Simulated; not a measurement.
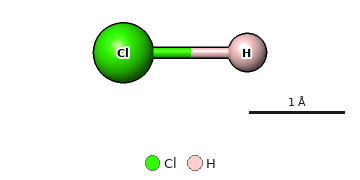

The input geometry (ball-and-stick view, seen on its broad side). Bond lengths as drawn: Cl–H 1.31 Å.

## Geometry relaxation, with input and output: HCl

The run: geometry relaxation of HCl. Method and program: RKS PBE0-D4/def2-TZVP.

Figures and captions count atoms from 1; the log counts them from 0 in places.

## Output
```
Functional definition: PBE0
  name "PBE0"
  cite "Adamo & Barone, J. Chem. Phys. 110, 6158 (1999) doi:10.1063/1.478522"
  cite "Perdew, Burke & Ernzerhof, Phys. Rev. Lett. 77, 3865 (1996) doi:10.1103/PhysRevLett.77.3865"
  parent pbe
  parameter a = 0.25
  parameter kappa = 0.804
  parameter beta = 0.06672455060314922
  exchange = (1 - a)*pbe_x(kappa = kappa, mu = beta*pi^2/3) + a*exact_x
  correlation = pbe_c(beta = beta)
312 factors; their error is unknown
mean field evaluation 1: about -12535.0446 eV, gradient 9.4e0 eV
mean field evaluation 2: about -12535.1197 eV, gradient 8.9e0 eV
mean field evaluation 4: about -12535.2663 eV, gradient 2.3e-1 eV
mean field evaluation 8: about -12535.3050 eV, gradient 6.2e-4 eV
mean field -12535.30500574 eV, -460.6639622259 hartree, gradient 4.3e-5 eV, S^2 0.000000; 0 other end points of the search recorded, 0 dependent functions left out
the calculation of the forces begins
reference -12535.30502123 eV, -460.6639627951 hartree; 9, 9 occupied and 34, 34 virtual orbitals, 312 factors
relax step   1: F+E_penalty+E_count = -12535.30960468 eV  Δ(F+E_penalty+E_count) = +0.000e0 eV  max|allowed force component| = 7.571e-1 eV/Å  Δτ_max = 0.0000 Å  (20 SCF iters, accepted)
these checks for a lower state are left out or cut short: starts, cluster_reference, orbital_swaps, neighbouring_geometries, increment
312 factors; their error is unknown
mean field evaluation 16: about -12535.3146 eV, gradient 9.1e-6 eV
mean field -12535.31464202 eV, -460.6643163528 hartree, gradient 9.4e-6 eV, S^2 0.000000; 0 other end points of the search recorded, 0 dependent functions left out
the calculation of the forces begins
reference -12535.31465742 eV, -460.6643169187 hartree; 9, 9 occupied and 34, 34 virtual orbitals, 312 factors
relax step   2: F+E_penalty+E_count = -12535.31922831 eV  Δ(F+E_penalty+E_count) = -9.624e-3 eV  max|allowed force component| = 3.102e-1 eV/Å  Δτ_max = 0.0083 Å  (25 SCF iters, accepted)
these checks for a lower state are left out or cut short: starts, cluster_reference, orbital_swaps, neighbouring_geometries, increment
312 factors; their error is unknown
mean field -12535.31645510 eV, -460.6643829821 hartree, gradient 1.0e-5 eV, S^2 0.000000; 0 other end points of the search recorded, 0 dependent functions left out
the calculation of the forces begins
reference -12535.31647044 eV, -460.6643835459 hartree; 9, 9 occupied and 34, 34 virtual orbitals, 312 factors
relax step   3: F+E_penalty+E_count = -12535.32103263 eV  Δ(F+E_penalty+E_count) = -1.804e-3 eV  max|allowed force component| = 1.430e-2 eV/Å  Δτ_max = 0.0056 Å  (25 SCF iters, accepted)
these checks for a lower state are left out or cut short: starts, cluster_reference, orbital_swaps, neighbouring_geometries, increment
312 factors; their error is unknown
mean field evaluation 32: about -12535.3165 eV, gradient 3.5e-5 eV
mean field -12535.31645825 eV, -460.6643830980 hartree, gradient 3.5e-5 eV, S^2 0.000000; 0 other end points of the search recorded, 0 dependent functions left out
the calculation of the forces begins
reference -12535.31647360 eV, -460.6643836620 hartree; 9, 9 occupied and 34, 34 virtual orbitals, 312 factors
relax step   4: F+E_penalty+E_count = -12535.32103622 eV  Δ(F+E_penalty+E_count) = -3.594e-6 eV  max|allowed force component| = 2.290e-3 eV/Å  Δτ_max = 0.0003 Å  (17 SCF iters, accepted)
```

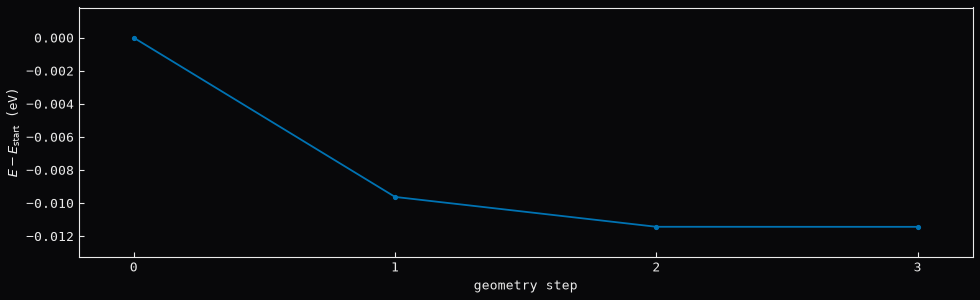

Progress of the relaxation, step by step (the first geometry is step 0 here and step 1 in the log). Over 3 geometry steps the energy falls by 0.011 eV. The largest force component goes from 0.76 to 0.0023 eV/Å. The largest moves after the best rigid fit, 0.014 Å, are those of Cl1 and H2. By element the largest moves are H 0.014 Å, Cl 0.014 Å. Among the contacts that change: Cl1–H2 1.306 → 1.279 Å. (Atoms are counted from 1 in the order of the input.)

```
312 factors; their error is unknown
mean field -12535.31645825 eV, -460.6643830980 hartree, gradient 3.5e-5 eV, S^2 0.000000; 1 other end points of the search recorded, 0 dependent functions left out
the calculation of the forces begins
reference -12535.31647360 eV, -460.6643836620 hartree; 9, 9 occupied and 34, 34 virtual orbitals, 312 factors
Total energy: -12535.32105156 eV, -460.6645518992 hartree
Atom 0 at     2.936163     0.966322    -1.042155 Å, force    -0.002290    -0.000567     0.000755 eV/Å
Atom 1 at     1.753836     0.673662    -0.652085 Å, force     0.002290     0.000567    -0.000755 eV/Å
Dipole moment:    -0.242790    -0.060097     0.080101 e Å
```

## Trajectory as extended XYZ (Å, eV, eV/Å), 4 frames, from step=1 to step=4
```
2
Properties=species:S:1:pos:R:3:forces:R:3 step=1 energy=-12535.30961
Cl    2.9487    0.9694   -1.0463   -0.7571  -0.1874   0.2498
H     1.7413    0.6706   -0.6479    0.7571   0.1874  -0.2498
2
Properties=species:S:1:pos:R:3:forces:R:3 step=2 energy=-12535.31923
Cl    2.9411    0.9675   -1.0438   -0.3102  -0.0768   0.1023
H     1.7489    0.6724   -0.6505    0.3102   0.0768  -0.1023
2
Properties=species:S:1:pos:R:3:forces:R:3 step=3 energy=-12535.32103
Cl    2.9359    0.9663   -1.0421    0.0143   0.0035  -0.0047
H     1.7541    0.6737   -0.6522   -0.0143  -0.0035   0.0047
2
Properties=species:S:1:pos:R:3:forces:R:3 step=4 energy=-12535.32104
Cl    2.9362    0.9663   -1.0422   -0.0023  -0.0006   0.0008
H     1.7538    0.6737   -0.6521    0.0023   0.0006  -0.0008
```

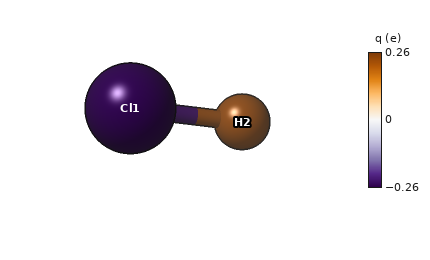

Mulliken charges, as the colour of each atom (ball-and-stick view, seen at a tilt; atoms are numbered from 1 in the order of the input). By element: Cl −0.25 and H +0.25 e.

This output came from the following input.

## The input
```yaml
crystal:
  periodic: [false, false, false]
  atoms:
    - {symbol: Cl, position_ang: [2.948717, 0.969429, -1.046297]}
    - {symbol: H, position_ang: [1.741282, 0.670555, -0.647943]}
basis:
  gaussian: {orbitals: def2-TZVP}
hamiltonian: {xc: pbe0, dispersion: d4}
relax: {f_tol: 0.005, max_steps: 200}
```

Launch command:
```bash
dft run in.yaml --threads 4 --pin off --events-out ev --progress --plain --max-ram 9574MiB
```

## Summary

```csv
quantity,value
outcome,converged
total energy,−12535.3211 eV
mean-field energy,−12535.3165 eV
dispersion energy,−0.0046 eV
SCF solution under orbital rotations,stable
largest force (length of the vector) at the end,0.002 eV/Å
dipole moment,1.26 D
hardware,"4 threads of Arm Neoverse V2, 23 GiB of memory available, shared host"
wall time,0.55 s (CPU time 1.4 s)
peak memory,0.48 GiB
```
